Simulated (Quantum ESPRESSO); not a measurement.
## Magnetic state of KMnAs from several starts

A self-consistent run ends on one state, which hangs on the start. Several orders of KMnAs are started in Quantum ESPRESSO and their energies compared.

Method: PBE; plane waves with GBRV 1.5 PBE potentials, no spin-orbit coupling, in Quantum ESPRESSO 7.5.

## (1) The starting structure

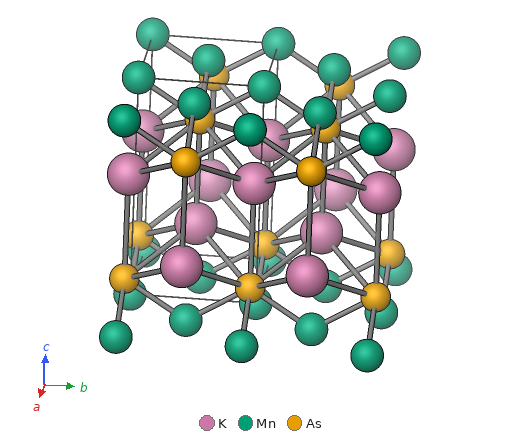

Start, viewed slightly off an axis; potassium pink, manganese teal, arsenic orange. 2×2×1 cells are drawn. Some periodic images of atoms are drawn too.

The cell comes from Materials Project 2023-11-01, a database of computed structures, and need not be the stable phase.

## (2) Start 1: ferro ++

The signs are those of the starting moments on the seeded atoms, the atoms that are given a moment.

The input, pw.in:

```
&CONTROL
  calculation = 'scf'
  prefix = 'pwscf'
  outdir = './tmp'
  pseudo_dir = './pseudo'
  disk_io = 'nowf'
/
&SYSTEM
  ibrav = 0
  celldm(1) = 8
  nat = 6
  ntyp = 3
  ecutwfc = 40
  ecutrho = 280
  nbnd = 43
  occupations = 'smearing'
  smearing = 'fd'
  degauss = 0.00367493
  nspin = 2
  starting_magnetization(1) = 0
  starting_magnetization(2) = 0.2333
  starting_magnetization(3) = 0
/
&ELECTRONS
  conv_thr = 1.2d-08
  electron_maxstep = 150
  mixing_beta = 0.3
/
ATOMIC_SPECIES
K      39.0983 k_pbe_v1.4.uspp.F.UPF
Mn     54.9380 mn_pbe_v1.5.uspp.F.UPF
As     74.9216 as_pbe_v1.uspp.F.UPF
CELL_PARAMETERS alat
   1.0327039104112    0.0000000000000    0.0000000000000
   0.0000000000000    1.0327039104112    0.0000000000000
   0.0000000000000    0.0000000000000    1.8837335668688
ATOMIC_POSITIONS crystal
K       0.5000000000    0.0000000000    0.6528580000
K       0.0000000000    0.5000000000    0.3471420000
Mn      0.5000000000    0.5000000000    0.0000000000
Mn      0.0000000000    0.0000000000    0.0000000000
As      0.5000000000    0.0000000000    0.1707350000
As      0.0000000000    0.5000000000    0.8292650000
K_POINTS automatic
8 8 4 0 0 0
```

Launch:

```sh
> OMP_NUM_THREADS=1 mpirun -n 4 pw.x -nk 4 -in pw.in > pw.out
```

The program printed:

```text
Program PWSCF v.7.5 starts

     Message from routine setup:
     using ibrav=0 with symmetry is DISCOURAGED, use correct ibrav instead

     K-points division:     npool     =       4
     Subspace diagonalization in iterative solution of the eigenvalue problem:

     G-vector sticks info
     --------------------
     sticks:   dense  smooth     PW     G-vecs:    dense   smooth      PW
     Sum        1517     869    261                81277    35145    5693

     Using Slab Decomposition

     bravais-lattice index     =            0
     lattice parameter (alat)  =       8.0000  a.u.
     unit-cell volume          =    1028.5871 (a.u.)^3
     number of atoms/cell      =            6
     number of atomic types    =            3
     number of electrons       =        58.00
     number of Kohn-Sham states=           43
     kinetic-energy cutoff     =      40.0000  Ry
     charge density cutoff     =     280.0000  Ry
     scf convergence threshold =      1.2E-08
     mixing beta               =       0.3000
     number of iterations used =            8  plain     mixing
     Exchange-correlation= SLA  PW   PBE  PBE
                           (   1   4   3   4   0   0   0)

     celldm(1)=   8.000000  celldm(2)=   0.000000  celldm(3)=   0.000000
     celldm(4)=   0.000000  celldm(5)=   0.000000  celldm(6)=   0.000000

     crystal axes: (cart. coord. in units of alat)
               a(1) = (   1.032704   0.000000   0.000000 )
               a(2) = (   0.000000   1.032704   0.000000 )
               a(3) = (   0.000000   0.000000   1.883734 )

     reciprocal axes: (cart. coord. in units 2 pi/alat)
               b(1) = (  0.968332  0.000000  0.000000 )
               b(2) = (  0.000000  0.968332  0.000000 )
               b(3) = (  0.000000  0.000000  0.530861 )

     PseudoPot. # 1 for K  read from file:
     k_pbe_v1.4.uspp.F.UPF
     Pseudo is Ultrasoft + core correction, Zval =  9.0
     Generated by new atomic code, or converted to UPF format
     Using radial grid of  841 points,  6 beta functions with:
                l(1) =   0
                l(2) =   0
                l(3) =   1
                l(4) =   1
                l(5) =   2
                l(6) =   2
     Q(r) pseudized with  6 coefficients,  rinner =    1.500   1.500   1.500
                                                       1.500   1.500

     PseudoPot. # 2 for Mn read from file:
     mn_pbe_v1.5.uspp.F.UPF
     Pseudo is Ultrasoft + core correction, Zval = 15.0
     Generated by new atomic code, or converted to UPF format
     Using radial grid of  859 points,  6 beta functions with:
                l(1) =   0
                l(2) =   0
                l(3) =   1
                l(4) =   1
                l(5) =   2
                l(6) =   2
     Q(r) pseudized with  8 coefficients,  rinner =    0.950   0.950   0.950
                                                       0.950   0.950

     PseudoPot. # 3 for As read from file:
     as_pbe_v1.uspp.F.UPF
     Pseudo is Ultrasoft + core correction, Zval =  5.0
     Generated by new atomic code, or converted to UPF format
     Using radial grid of  875 points,  6 beta functions with:
                l(1) =   0
                l(2) =   0
                l(3) =   1
                l(4) =   1
                l(5) =   2
                l(6) =   2
     Q(r) pseudized with  8 coefficients,  rinner =    1.300   1.300   1.300
                                                       1.300   1.300

     atomic species   valence    mass     pseudopotential
     K                 9.00    39.09830     K ( 1.00)
     Mn               15.00    54.93800     Mn( 1.00)
     As                5.00    74.92160     As( 1.00)

     Starting magnetic structure
     atomic species   magnetization
     K               0.000
     Mn              0.233
     As              0.000

     16 Sym. Ops., with inversion, found ( 8 have fractional translation)

   Cartesian axes

     site n.     atom                  positions (alat units)
         1        K      tau(   1) = (   0.5163520   0.0000000   1.2298105  )
         2        K      tau(   2) = (   0.0000000   0.5163520   0.6539230  )
         3        Mn     tau(   3) = (   0.5163520   0.5163520   0.0000000  )
         4        Mn     tau(   4) = (   0.0000000   0.0000000   0.0000000  )
         5        As     tau(   5) = (   0.5163520   0.0000000   0.3216193  )
         6        As     tau(   6) = (   0.0000000   0.5163520   1.5621143  )

     number of k points=    45  Fermi-Dirac smearing, width (Ry)=  0.0037
                       cart. coord. in units 2pi/alat
        k(    1) = (   0.0000000   0.0000000   0.0000000), wk =   0.0039062
        k(    2) = (   0.0000000   0.0000000   0.1327152), wk =   0.0078125
        k(    3) = (   0.0000000   0.0000000  -0.2654303), wk =   0.0039062
        k(    4) = (   0.0000000   0.1210415   0.0000000), wk =   0.0156250
        k(    5) = (   0.0000000   0.1210415   0.1327152), wk =   0.0312500
        [... 40 further k-points ...]

     Dense  grid:    81277 G-vectors     FFT dimensions: (  48,  48,  81)

     Smooth grid:    35145 G-vectors     FFT dimensions: (  36,  36,  64)

     Check: negative core charge=   -0.000018
     Generating pointlists ...
     new r_m :   0.3309 (alat units)  2.6475 (a.u.) for type    1
     new r_m :   0.2509 (alat units)  2.0075 (a.u.) for type    2
     new r_m :   0.2509 (alat units)  2.0075 (a.u.) for type    3

     Initial potential from superposition of free atoms

     starting charge      55.9925, renormalised to      58.0000
     Starting wfcs are   50 randomized atomic wfcs

     Self-consistent Calculation

     iteration #  1     ecut=    40.00 Ry     beta= 0.30
     Davidson diagonalization with overlap
     ethr =  1.00E-02,  avg # of iterations =  6.4

     total energy              =    -613.30930802 Ry
     estimated scf accuracy    <      10.32143406 Ry

     total magnetization       =     5.08 Bohr mag/cell
     absolute magnetization    =     5.25 Bohr mag/cell

     iteration #  2     ecut=    40.00 Ry     beta= 0.30
     Davidson diagonalization with overlap
     ethr =  1.00E-02,  avg # of iterations =  3.5

     total energy              =    -614.40905666 Ry
     estimated scf accuracy    <      33.11899475 Ry

     total magnetization       =     0.85 Bohr mag/cell
     absolute magnetization    =     0.88 Bohr mag/cell

     iteration #  3     ecut=    40.00 Ry     beta= 0.30
     Davidson diagonalization with overlap
     ethr =  1.00E-02,  avg # of iterations =  2.0

     total energy              =    -617.01675963 Ry
     estimated scf accuracy    <       0.39247199 Ry

     total magnetization       =     6.58 Bohr mag/cell
     absolute magnetization    =     6.84 Bohr mag/cell

     [... further iterations left out ...]

     iteration # 12     ecut=    40.00 Ry     beta= 0.30
     Davidson diagonalization with overlap
     ethr =  4.97E-09,  avg # of iterations =  6.1

     negative rho (up, down):  0.000E+00 4.815E-04

     total energy              =    -617.04952633 Ry
     estimated scf accuracy    <       0.00000264 Ry

     total magnetization       =     8.20 Bohr mag/cell
     absolute magnetization    =     8.54 Bohr mag/cell

     iteration # 13     ecut=    40.00 Ry     beta= 0.30
     Davidson diagonalization with overlap
     ethr =  4.55E-09,  avg # of iterations =  2.0

     negative rho (up, down):  0.000E+00 4.808E-04

     total energy              =    -617.04952669 Ry
     estimated scf accuracy    <       0.00000031 Ry

     total magnetization       =     8.21 Bohr mag/cell
     absolute magnetization    =     8.54 Bohr mag/cell

     iteration # 14     ecut=    40.00 Ry     beta= 0.30
     Davidson diagonalization with overlap
     ethr =  5.34E-10,  avg # of iterations =  5.6

     negative rho (up, down):  0.000E+00 4.816E-04

     total energy              =    -617.04952693 Ry
     estimated scf accuracy    <       0.00000017 Ry

     total magnetization       =     8.21 Bohr mag/cell
     absolute magnetization    =     8.54 Bohr mag/cell

     iteration # 15     ecut=    40.00 Ry     beta= 0.30
     Davidson diagonalization with overlap
     ethr =  2.95E-10,  avg # of iterations =  2.3

     negative rho (up, down):  0.000E+00 4.815E-04

     Magnetic moment per site  (integrated on atomic sphere of radius R)
     atom   1 (R=0.331)  charge=  8.0689  magn=  0.0403
     atom   2 (R=0.331)  charge=  8.0689  magn=  0.0403
     atom   3 (R=0.251)  charge= 13.2740  magn=  3.6709
     atom   4 (R=0.251)  charge= 13.2740  magn=  3.6709
     atom   5 (R=0.251)  charge=  3.0093  magn= -0.0500
     atom   6 (R=0.251)  charge=  3.0093  magn= -0.0500

     End of self-consistent calculation

     [... lines left out ...]
     the Fermi energy is     7.2805 ev

!    total energy              =    -617.04952700 Ry
     estimated scf accuracy    <          2.3E-09 Ry
     smearing contrib. (-TS)   =      -0.00229839 Ry
     internal energy E=F+TS    =    -617.04722861 Ry

     The total energy is F=E-TS. E is the sum of the following terms:
     one-electron contribution =    -469.23852169 Ry
     hartree contribution      =     249.92699098 Ry
     xc contribution           =    -134.68344022 Ry
     ewald contribution        =    -263.05225768 Ry

     total magnetization       =     8.21 Bohr mag/cell
     absolute magnetization    =     8.54 Bohr mag/cell

     convergence has been achieved in  15 iterations

=------------------------------------------------------------------------------=
   JOB DONE.
=------------------------------------------------------------------------------=
```

The job ended after 2.7 min (4 MPI ranks of Arm Neoverse V1, shared host; peak memory 0.9 GiB).

Spin moment in the atom's sphere by atom:

```csv
atom,spin moment in the atom's sphere (μB)
K1,0.04
K2,0.04
Mn3,3.67
Mn4,3.67
As5,-0.05
As6,-0.05
```

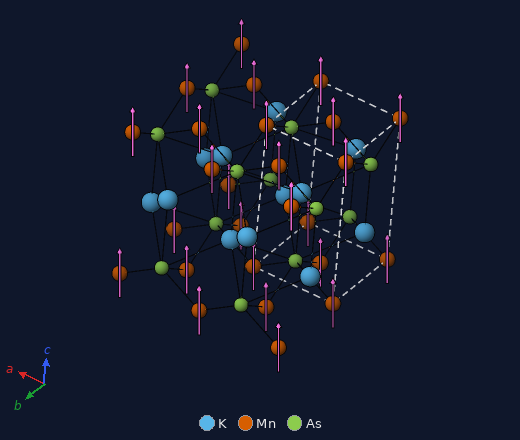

Spin moment in the atom's sphere as arrows, the longest 3.67 μB. Up and down stand for the sign. Arrows give size and sign along the axis of quantisation, drawn up and down the page. 2×2×1 cells are drawn. Some periodic images of atoms are drawn too.

This step gave:

| Quantity | Value |
| --- | --- |
| smearing term TS | 0.03127 eV |
| magnetization | 8.206 μB |
| absolute magnetization | 8.537 μB |
| final state | ferromagnetic |

## (3) Run 2, typed as antiferro +−

pw.in, as its differences from that of step 2:

```diff
@@ -11,6 +11,6 @@
   nat = 6
-  ntyp = 3
+  ntyp = 4
   ecutwfc = 40
   ecutrho = 280
-  nbnd = 43
+  nbnd = 39
   occupations = 'smearing'
@@ -21,3 +21,4 @@
   starting_magnetization(2) = 0.2333
-  starting_magnetization(3) = 0
+  starting_magnetization(3) = -0.2333
+  starting_magnetization(4) = 0
 /
@@ -30,3 +31,4 @@
 K      39.0983 k_pbe_v1.4.uspp.F.UPF
-Mn     54.9380 mn_pbe_v1.5.uspp.F.UPF
+Mn1    54.9380 mn_pbe_v1.5.uspp.F.UPF
+Mn2    54.9380 mn_pbe_v1.5.uspp.F.UPF
 As     74.9216 as_pbe_v1.uspp.F.UPF
@@ -39,4 +41,4 @@
 K       0.0000000000    0.5000000000    0.3471420000
-Mn      0.5000000000    0.5000000000    0.0000000000
-Mn      0.0000000000    0.0000000000    0.0000000000
+Mn1     0.5000000000    0.5000000000    0.0000000000
+Mn2     0.0000000000    0.0000000000    0.0000000000
 As      0.5000000000    0.0000000000    0.1707350000
```

The program printed:

```text
[banner, memory and clock lines left out]
Program PWSCF v.7.5 starts

     Message from routine setup:
     using ibrav=0 with symmetry is DISCOURAGED, use correct ibrav instead

     bravais-lattice index     =            0
     lattice parameter (alat)  =       8.0000  a.u.
     unit-cell volume          =    1028.5871 (a.u.)^3
     number of atoms/cell      =            6
     number of atomic types    =            4
     number of electrons       =        58.00
     number of Kohn-Sham states=           39
     kinetic-energy cutoff     =      40.0000  Ry
     charge density cutoff     =     280.0000  Ry
     scf convergence threshold =      1.2E-08
     mixing beta               =       0.3000
     number of iterations used =            8  plain     mixing
     Exchange-correlation= SLA  PW   PBE  PBE
                           (   1   4   3   4   0   0   0)

     celldm(1)=   8.000000  celldm(2)=   0.000000  celldm(3)=   0.000000
     celldm(4)=   0.000000  celldm(5)=   0.000000  celldm(6)=   0.000000

     crystal axes: (cart. coord. in units of alat)
               a(1) = (   1.032704   0.000000   0.000000 )
               a(2) = (   0.000000   1.032704   0.000000 )
               a(3) = (   0.000000   0.000000   1.883734 )

     reciprocal axes: (cart. coord. in units 2 pi/alat)
               b(1) = (  0.968332  0.000000  0.000000 )
               b(2) = (  0.000000  0.968332  0.000000 )
               b(3) = (  0.000000  0.000000  0.530861 )

     PseudoPot. # 1 for K  read from file:
     k_pbe_v1.4.uspp.F.UPF
     Pseudo is Ultrasoft + core correction, Zval =  9.0

     PseudoPot. # 2 for Mn read from file:
     mn_pbe_v1.5.uspp.F.UPF
     Pseudo is Ultrasoft + core correction, Zval = 15.0

     PseudoPot. # 3 for Mn read from file:
     mn_pbe_v1.5.uspp.F.UPF
     Pseudo is Ultrasoft + core correction, Zval = 15.0

     PseudoPot. # 4 for As read from file:
     as_pbe_v1.uspp.F.UPF
     Pseudo is Ultrasoft + core correction, Zval =  5.0

     atomic species   valence    mass     pseudopotential
     K                 9.00    39.09830     K ( 1.00)
     Mn1              15.00    54.93800     Mn( 1.00)
     Mn2              15.00    54.93800     Mn( 1.00)
     As                5.00    74.92160     As( 1.00)

     Starting magnetic structure
     atomic species   magnetization
     K               0.000
     Mn1             0.233
     Mn2            -0.233
     As              0.000

      8 Sym. Ops. (no inversion) found

   Cartesian axes

     site n.     atom                  positions (alat units)
         1        K      tau(   1) = (   0.5163520   0.0000000   1.2298105  )
         2        K      tau(   2) = (   0.0000000   0.5163520   0.6539230  )
         3        Mn1    tau(   3) = (   0.5163520   0.5163520   0.0000000  )
         4        Mn2    tau(   4) = (   0.0000000   0.0000000   0.0000000  )
         5        As     tau(   5) = (   0.5163520   0.0000000   0.3216193  )
         6        As     tau(   6) = (   0.0000000   0.5163520   1.5621143  )

     number of k points=    45  Fermi-Dirac smearing, width (Ry)=  0.0037
                       cart. coord. in units 2pi/alat
        k(    1) = (   0.0000000   0.0000000   0.0000000), wk =   0.0039062
        k(    2) = (   0.0000000   0.0000000   0.1327152), wk =   0.0078125
        k(    3) = (   0.0000000   0.0000000  -0.2654303), wk =   0.0039062
        k(    4) = (   0.0000000   0.1210415   0.0000000), wk =   0.0156250
        k(    5) = (   0.0000000   0.1210415   0.1327152), wk =   0.0312500
        [... 40 further k-points ...]

     Dense  grid:    81277 G-vectors     FFT dimensions: (  45,  45,  81)

     Smooth grid:    35145 G-vectors     FFT dimensions: (  36,  36,  64)

     Check: negative core charge=   -0.000018
     Generating pointlists ...
     new r_m :   0.3309 (alat units)  2.6475 (a.u.) for type    1
     new r_m :   0.2509 (alat units)  2.0075 (a.u.) for type    2
     new r_m :   0.2509 (alat units)  2.0075 (a.u.) for type    3
     new r_m :   0.2509 (alat units)  2.0075 (a.u.) for type    4

     Initial potential from superposition of free atoms

     starting charge      55.9925, renormalised to      58.0000
     Starting wfcs are   50 randomized atomic wfcs

     Self-consistent Calculation

     iteration #  1     ecut=    40.00 Ry     beta= 0.30
     Davidson diagonalization with overlap
     ethr =  1.00E-02,  avg # of iterations =  6.1

     total energy              =    -613.98852479 Ry
     estimated scf accuracy    <       8.89028861 Ry

     total magnetization       =    -0.00 Bohr mag/cell
     absolute magnetization    =     5.57 Bohr mag/cell

     iteration #  2     ecut=    40.00 Ry     beta= 0.30
     Davidson diagonalization with overlap
     ethr =  1.00E-02,  avg # of iterations =  4.6

     total energy              =    -614.43320988 Ry
     estimated scf accuracy    <      29.25350794 Ry

     total magnetization       =     0.02 Bohr mag/cell
     absolute magnetization    =     1.02 Bohr mag/cell

     [... further iterations left out ...]

     iteration # 16     ecut=    40.00 Ry     beta= 0.30
     Davidson diagonalization with overlap
     ethr =  1.42E-10,  avg # of iterations =  2.3

     negative rho (up, down):  3.042E-04 0.000E+00

     total energy              =    -617.11261427 Ry
     estimated scf accuracy    <       0.00000001 Ry

     total magnetization       =     0.00 Bohr mag/cell
     absolute magnetization    =     8.36 Bohr mag/cell

     iteration # 17     ecut=    40.00 Ry     beta= 0.30
     Davidson diagonalization with overlap
     ethr =  2.34E-11,  avg # of iterations =  4.7

     negative rho (up, down):  3.042E-04 0.000E+00

     Magnetic moment per site  (integrated on atomic sphere of radius R)
     atom   1 (R=0.331)  charge=  8.0623  magn= -0.0000
     atom   2 (R=0.331)  charge=  8.0623  magn= -0.0000
     atom   3 (R=0.251)  charge= 13.2670  magn=  3.7103
     atom   4 (R=0.251)  charge= 13.2664  magn= -3.7101
     atom   5 (R=0.251)  charge=  3.0240  magn=  0.0000
     atom   6 (R=0.251)  charge=  3.0240  magn=  0.0000

     End of self-consistent calculation

     [... lines left out ...]
     the Fermi energy is     7.3435 ev

!    total energy              =    -617.11261428 Ry
     estimated scf accuracy    <          2.7E-09 Ry
     smearing contrib. (-TS)   =      -0.00000363 Ry
     internal energy E=F+TS    =    -617.11261065 Ry

     The total energy is F=E-TS. E is the sum of the following terms:
     one-electron contribution =    -469.18017927 Ry
     hartree contribution      =     249.81806782 Ry
     xc contribution           =    -134.69824153 Ry
     ewald contribution        =    -263.05225768 Ry

     total magnetization       =     0.00 Bohr mag/cell
     absolute magnetization    =     8.36 Bohr mag/cell

     convergence has been achieved in  17 iterations
```

Run time: 2.8 min. Hardware: 4 MPI ranks; peak memory 0.88 GiB; 11 min of CPU time.

Spin moment in the atom's sphere by atom:

```csv
atom,spin moment in the atom's sphere (μB)
K1,0.00
K2,0.00
Mn3,3.71
Mn4,-3.71
As5,0.00
As6,0.00
```

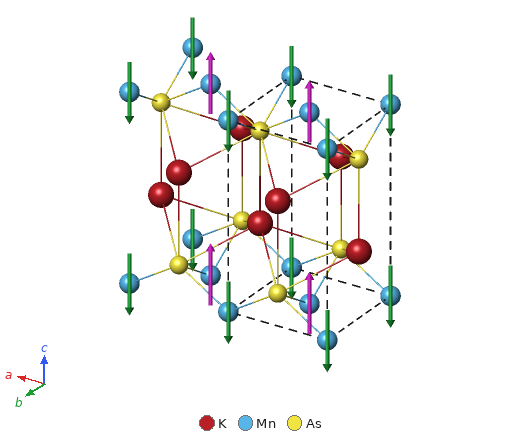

Spin moment in the atom's sphere as arrows, the longest 3.71 μB. Up and down stand for the sign. Arrows give size and sign along the axis of quantisation, drawn up and down the page. The two directions have two colours. 2×1×1 cells are drawn. Some periodic images of atoms are drawn too.

Read from the output:

- smearing term TS: 4.93e-5 eV
- magnetization: 0 μB
- absolute magnetization: 8.358 μB
- final state: antiferromagnetic

(Continued in part 2 of 2.)

[Logs and program files are shortened in this print: banners, set-up blocks, solver, clock and traceback lines can be left out without a mark of their own.]

[Logs are printed without paths, hosts, clocks, repeated set-up lines and the standing remarks that a program may print on its own settings, such as how far it seeks lower states.]

[Hosts, paths, dates, database ids (printed as entryN), source tags and the programs' standing remarks are cut or masked in the printed files.]

[Where a cell is said to come from a database of computed structures, the database is the Materials Project.]
